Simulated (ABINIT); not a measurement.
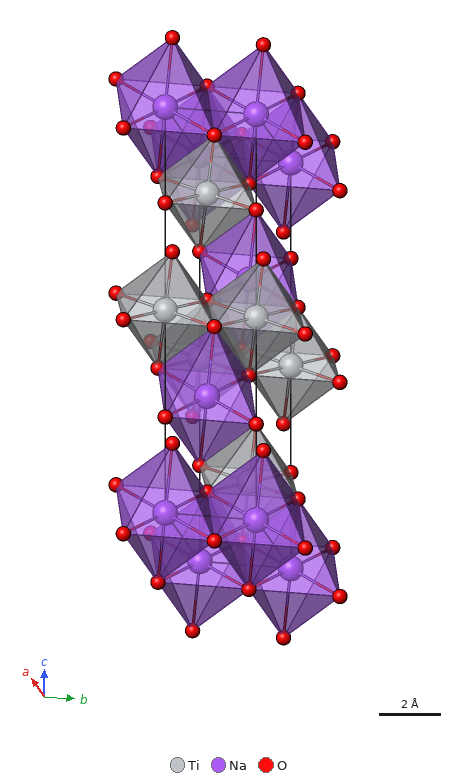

Figure 1. The input geometry (polyhedral view of the cell 3 times as large as that of the calculation, set on its symmetry axes, seen at an oblique angle; polyhedra are completed across the faces of the cell). An atom can appear more than once, as a periodic image.

NaTiO2: positron calculation (part 1 of 2)

System: NaTiO2 (R-3m, 4 atoms in the cell).
Method: Kohn-Sham DFT of a periodic cell, LDA, JTH PAW LDA v2.0, no spin polarisation (ABINIT 10.8.3).

The structure derives from a Materials Project entry.

Output:
```
.Version 10.8.3 of ABINIT
 DATASET    1 : space group R-3 m (#166); Bravais hR (rhombohedral)
================================================================================
 Values of the parameters that define the memory need for DATASET  1.
     intxc =       0    ionmov =       0      iscf =      17    lmnmax =      18
     lnmax =       6     mgfft =      54  mpssoang =       3    mqgrid =    3001
     natom =       4  nloc_mem =       2    nspden =       1   nspinor =       1
    nsppol =       1      nsym =      12    n1xccc =       1    ntypat =       3
    occopt =       3   xclevel =       1
       mpw =        2262          nfft =      157464          nkpt =          44
 PAW method is used; the additional fine FFT grid is defined by:
   mgfftf=        72    nfftf =    373248
================================================================================
================================================================================

 DATASET    2 : space group R-3 m (#166); Bravais hR (rhombohedral)
================================================================================
 Values of the parameters that define the memory need for DATASET  2.
     intxc =       0    ionmov =       0      iscf =      17    lmnmax =      18
     lnmax =       6     mgfft =      54  mpssoang =       3    mqgrid =    3001
     natom =       4  nloc_mem =       2    nspden =       1   nspinor =       1
    nsppol =       1      nsym =      12    n1xccc =       1    ntypat =       3
    occopt =       2   xclevel =       1
       mpw =        1108          nfft =      157464          nkpt =           1
 PAW method is used; the additional fine FFT grid is defined by:
   mgfftf=        72    nfftf =    373248
================================================================================
================================================================================

--------------------------------------------------------------------------------
------------- Echo of variables that govern the present computation ------------
--------------------------------------------------------------------------------
 -outvars: echo values of preprocessed input variables --------
            acell      1.0000000000E+00  1.0000000000E+00  1.0000000000E+00 Bohr
              amu      4.78800000E+01  2.29897680E+01  1.59994000E+01
             ecut      3.00000000E+01 Hartree
           getden1          0
           getden2          1
              ixc           7
      ixcpositron1          1
      ixcpositron2          3
           jdtset        1    2
           kptopt1          1
           kptopt2          0
         kptrlatt        7    0    0      0    7    0      0    0    7
          kptrlen1     3.98586331E+01
          kptrlen2     3.00000000E+01
            natom           4
            nband1         21
            nband2          1
           ndtset           2
            ngfft          54      54      54
          ngfftdg          72      72      72
             nkpt1         44
             nkpt2          1
            nline1          4
            nline2         10
           nnsclo1          0
           nnsclo2          2
            nstep          80
             nsym          12
           ntypat           3
           occopt1          3
           occopt2          2
        optforces1          2
        optforces2          0
        optstress1          1
        optstress2          0
        pawecutdg      5.20000000E+01 Hartree
         positron1          0
         positron2          1
           prtden1          1
           prtden2          0
        prtebands           0
           prteig           0
            prtwf           0
            rprim      2.8470452222E+00  1.6437423254E+00  1.0202717310E+01
                      -2.8470452222E+00  1.6437423254E+00  1.0202717310E+01
                       0.0000000000E+00 -3.2874846508E+00  1.0202717310E+01
           shiftk1     0.00000000E+00  0.00000000E+00  0.00000000E+00
           shiftk2     5.00000000E-01  5.00000000E-01  5.00000000E-01
          spgroup         166
           toldfe1     0.00000000E+00 Hartree
           toldfe2     1.00000000E-07 Hartree
           tolvrs1     1.00000000E-10
           tolvrs2     0.00000000E+00
           tsmear1     1.83746611E-03 Hartree
           tsmear2     1.00000000E-02 Hartree
            typat      1  2  3  3
           useylm           1
           xangst      3.3868318883E-17 -2.0930306652E-17  8.0985682292E+00
                       0.0000000000E+00  0.0000000000E+00  0.0000000000E+00
                       4.6179763681E-17  4.2655959690E-17  3.8257051598E+00
                      -2.3832716866E-16  6.0339384003E-17  1.2371431299E+01
            xcart      6.4001847033E-17 -3.9552547304E-17  1.5304075965E+01
                       0.0000000000E+00  0.0000000000E+00  0.0000000000E+00
                       8.7267105916E-17  8.0608081452E-17  7.2295349905E+00
                      -4.5037307713E-16  1.1402491037E-16  2.3378616940E+01
             xred      5.0000000000E-01  5.0000000000E-01  5.0000000000E-01
                       0.0000000000E+00  0.0000000000E+00  0.0000000000E+00
                       2.3619639000E-01  2.3619639000E-01  2.3619639000E-01
                       7.6380361000E-01  7.6380361000E-01  7.6380361000E-01
            znucl       22.00000   11.00000    8.00000

================================================================================

 chkinp: Checking input parameters for consistency, jdtset=   1.

 chkinp: Checking input parameters for consistency, jdtset=   2.

================================================================================
== DATASET  1 ==================================================================

--- !DatasetInfo
iteration_state: {dtset: 1, }
dimensions: {natom: 4, nkpt: 44, mband: 21, nsppol: 1, nspinor: 1, nspden: 1, mpw: 2262, }
cutoff_energies: {ecut:  30.0, pawecutdg:  52.0, }
electrons: {nelect:   3.30000000E+01, charge:   0.00000000E+00, occopt:   3.00000000E+00, tsmear:   1.83746611E-03, }
meta: {optdriver: 0, ionmov: 0, optcell: 0, iscf: 17, paral_kgb: 0, }
...

 Exchange-correlation functional for the present dataset will be:
  LDA: Perdew-Wang 92 LSD fit to Ceperley-Alder data - ixc=7
  J.P.Perdew and Y.Wang, PRB 45, 13244 (1992)

 Real(R)+Recip(G) space primitive vectors, cartesian coordinates (Bohr,Bohr^-1):
 R(1)=  2.8470452  1.6437423 10.2027173  G(1)=  0.1756207  0.1013946  0.0326710
 R(2)= -2.8470452  1.6437423 10.2027173  G(2)= -0.1756207  0.1013946  0.0326710
 R(3)=  0.0000000 -3.2874847 10.2027173  G(3)=  0.0000000 -0.2027893  0.0326710
 Unit cell volume ucvol=  2.8648059E+02 bohr^3
 Angles (23,13,12)=  3.08052608E+01  3.08052608E+01  3.08052608E+01 degrees

 Coarse grid specifications (used for wave-functions):

 getcut: wavevector=  0.0000  0.0000  0.0000  ngfft=  54  54  54
         ecut(hartree)=     30.000   => boxcut(ratio)=   2.04343

 Fine grid specifications (used for densities):

 getcut: wavevector=  0.0000  0.0000  0.0000  ngfft=  72  72  72
         ecut(hartree)=     52.000   => boxcut(ratio)=   2.06921

--- Pseudopotential description ------------------------------------------------
- pspini: atom type   1  psp file is ./Ti.LDA_PW-JTH.xml
 Pseudopotential format is: paw10
 basis_size (lnmax)=  6 (lmn_size= 18), orbitals=   0   0   1   1   2   2
 Spheres core radius: rc_sph= 2.30802695
 Shapefunction is BESSEL type: shapef(r,l)=aa(1,l)*jl(q(1,l)*r)+aa(2,l)*jl(q(2,l)*r)
 Radius for shape functions =  2.01037111
 Compensation charge density is not taken into account in XC energy/potential

- pspini: atom type   2  psp file is ./Na.LDA_PW-JTH.xml
 Pseudopotential format is: paw10
 basis_size (lnmax)=  4 (lmn_size=  8), orbitals=   0   0   1   1
 Spheres core radius: rc_sph= 1.60198715
 Shapefunction is SIN type: shapef(r)=[sin(pi*r/rshp)/(pi*r/rshp)]**2
 Radius for shape functions =  1.40530451
 Compensation charge density is not taken into account in XC energy/potential

- pspini: atom type   3  psp file is ./O.LDA_PW-JTH.xml
 Pseudopotential format is: paw10
 basis_size (lnmax)=  4 (lmn_size=  8), orbitals=   0   0   1   1
 Spheres core radius: rc_sph= 1.41465230
 Shapefunction is SIN type: shapef(r)=[sin(pi*r/rshp)/(pi*r/rshp)]**2
 Radius for shape functions =  1.20231231
 Compensation charge density is not taken into account in XC energy/potential

   1.69647795E+03                                ecore*ucvol(ha*bohr**3)
--------------------------------------------------------------------------------

================================================================================

--- !BeginCycle
iteration_state: {dtset: 1, }
solver: {iscf: 17, nstep: 80, nline: 4, wfoptalg: 10, }
tolerances: {tolvrs: 1.00E-10, }
...

     iter   Etot(hartree)      deltaE(h)  residm     nres2
 ETOT  1  -136.30228654866    -1.363E+02 1.719E+01 4.671E+01
 ETOT  2  -139.63061692222    -3.328E+00 2.658E-01 6.693E+02
 ETOT  3  -139.44791624477     1.827E-01 2.747E-01 3.154E+02
 ETOT  4  -139.37736014900     7.056E-02 4.343E-02 1.847E+02
 ETOT  5  -139.28074922663     9.661E-02 3.348E-01 1.498E+00
 ETOT  6  -139.29382927816    -1.308E-02 3.284E-02 1.791E+01
 ETOT  7  -139.28626461957     7.565E-03 5.062E-01 1.709E+00
 ETOT  8  -139.28651374510    -2.491E-04 2.350E-02 3.273E-01
 ETOT  9  -139.28678425608    -2.705E-04 1.551E-02 7.803E-01
 ETOT 10  -139.28641359697     3.707E-04 2.950E-03 3.827E-02
 ETOT 11  -139.28642501616    -1.142E-05 1.759E-03 7.331E-03
 ETOT 12  -139.28642210707     2.909E-06 4.789E-03 1.207E-03
 ETOT 13  -139.28642143567     6.714E-07 2.715E-03 1.707E-04
 ETOT 14  -139.28642148346    -4.779E-08 2.339E-03 3.618E-04
 ETOT 15  -139.28642136589     1.176E-07 1.876E-03 1.674E-05
 ETOT 16  -139.28642136352     2.377E-09 1.472E-03 1.963E-06
 ETOT 17  -139.28642136320     3.140E-10 2.027E-03 1.362E-07
 ETOT 18  -139.28642136320     7.191E-12 3.238E-03 1.866E-08
 ETOT 19  -139.28642136320    -6.224E-12 1.260E-03 9.238E-09
 ETOT 20  -139.28642136320     3.894E-12 1.970E-03 4.222E-10
 ETOT 21  -139.28642136320     1.336E-12 9.288E-04 2.510E-11

 At SCF step   21       nres2   =  2.51E-11 < tolvrs=  1.00E-10 =>converged.

 Cartesian components of stress tensor (hartree/bohr^3)
  sigma(1 1)=  4.05288236E-04  sigma(3 2)=  0.00000000E+00
  sigma(2 2)=  4.05288237E-04  sigma(3 1)=  0.00000000E+00
  sigma(3 3)=  1.80141437E-04  sigma(2 1)=  0.00000000E+00

--- !ResultsGS
iteration_state: {dtset: 1, }
comment   : Summary of ground state results
lattice_vectors:
- [  2.8470452,   1.6437423,  10.2027173, ]
- [ -2.8470452,   1.6437423,  10.2027173, ]
- [  0.0000000,  -3.2874847,  10.2027173, ]
lattice_lengths: [  10.71928,   10.71928,   10.71928, ]
lattice_angles: [ 30.805,  30.805,  30.805, ] # degrees, (23, 13, 12)
lattice_volume:   2.8648059E+02
convergence: {deltae:  1.336E-12, res2:  2.510E-11, residm:  9.288E-04, diffor: null, }
etotal    :  -1.39286421E+02
entropy   :   0.00000000E+00
fermie    :   2.41947841E-01
cartesian_stress_tensor: # hartree/bohr^3
- [  4.05288236E-04,   0.00000000E+00,   0.00000000E+00, ]
- [  0.00000000E+00,   4.05288237E-04,   0.00000000E+00, ]
- [  0.00000000E+00,   0.00000000E+00,   1.80141437E-04, ]
pressure_GPa:  -9.7160E+00
xred      :
- [  5.0000E-01,   5.0000E-01,   5.0000E-01, Ti]
- [  0.0000E+00,   0.0000E+00,   0.0000E+00, Na]
- [  2.3620E-01,   2.3620E-01,   2.3620E-01,  O]
- [  7.6380E-01,   7.6380E-01,   7.6380E-01,  O]
cartesian_forces: # hartree/bohr
- [ -7.38334175E-19,  -0.00000000E+00,  -0.00000000E+00, ]
- [ -7.38334175E-19,  -0.00000000E+00,  -0.00000000E+00, ]
- [  1.22643179E-18,  -1.83989360E-19,  -4.61184150E-03, ]
- [  2.50236558E-19,   1.83989360E-19,   4.61184150E-03, ]
force_length_stats: {min:   7.38334175E-19, max:   4.61184150E-03, mean:   2.30592075E-03, }
...

 Integrated electronic density in atomic spheres:
 ------------------------------------------------
 Atom  Sphere_radius  Integrated_density
    1        2.30803         10.30227717
    2        1.60199          7.63124387
    3        1.41465          4.53273395
    4        1.41465          4.53273395

================================================================================

 ----iterations are completed or convergence reached----

 Mean square residual over all n,k,spin=   24.966E-07; max=  92.877E-05
 reduced coordinates (array xred) for    4 atoms
       0.500000000000      0.500000000000      0.500000000000
       0.000000000000      0.000000000000      0.000000000000
       0.236196390000      0.236196390000      0.236196390000
       0.763803610000      0.763803610000      0.763803610000
 rms dE/dt=  3.3272E-02; max dE/dt=  4.7053E-02; dE/dt below (all hartree)
    1       0.000000000000      0.000000000000      0.000000000000
    2       0.000000000000      0.000000000000      0.000000000000
    3       0.047053315133      0.047053315133      0.047053315133
    4      -0.047053315133     -0.047053315133     -0.047053315133

 cartesian coordinates (angstrom) at end:
    1      0.00000000000000    -0.00000000000000     8.09856822919155
    2      0.00000000000000     0.00000000000000     0.00000000000000
    3      0.00000000000000     0.00000000000000     3.82570515980747
    4     -0.00000000000000     0.00000000000000    12.37143129857563

 cartesian forces (hartree/bohr) at end:
    1     -0.00000000000000    -0.00000000000000    -0.00000000000000
    2     -0.00000000000000    -0.00000000000000    -0.00000000000000
    3      0.00000000000000    -0.00000000000000    -0.00461184150293
    4      0.00000000000000     0.00000000000000     0.00461184150293
 frms,max,avg= 1.8827764E-03 4.6118415E-03   0.000E+00  0.000E+00  0.000E+00 h/b

 cartesian forces (eV/Angstrom) at end:
    1     -0.00000000000000    -0.00000000000000    -0.00000000000000
    2     -0.00000000000000    -0.00000000000000    -0.00000000000000
    3      0.00000000000000    -0.00000000000000    -0.23715042511448
    4      0.00000000000000     0.00000000000000     0.23715042511448
 frms,max,avg= 9.6816256E-02 2.3715043E-01   0.000E+00  0.000E+00  0.000E+00 e/A
 length scales=  1.000000000000  1.000000000000  1.000000000000 bohr
              =  0.529177210544  0.529177210544  0.529177210544 angstroms
 Fermi (or HOMO) energy (hartree) =   0.24195   Average Vxc (hartree)=  -0.41516
 Eigenvalues (hartree) for nkpt=  44  k points:
 kpt#   1, nband= 21, wtk=  0.00292, kpt=  0.0000  0.0000  0.0000 (reduced coord)
  -1.87876   -1.66227   -1.01753   -1.01187   -1.01187   -0.65489   -0.64898   -0.64898
  -0.49977   -0.45011   -0.04001    0.02657    0.02657    0.08992    0.10679    0.10679
   0.24847    0.24847    0.27190    0.31417    0.35351
      occupation numbers for kpt#   1
   2.00000    2.00000    2.00000    2.00000    2.00000    2.00000    2.00000    2.00000
   2.00000    2.00000    2.00000    2.00000    2.00000    2.00000    2.00000    2.00000
   0.05578    0.05578    0.00000    0.00000    0.00000
 prteigrs : prtvol=0 or 1, do not print more k-points.
```

Time and hardware: the ABINIT run behind this (4 atoms in its input) took 8.9 min (wall time) on one thread of Intel Xeon Platinum 8259CL (Skylake/Cascade Lake). Launch command: `abinit run.abi > log 2>&1`. The host was shared, so the time is rough.
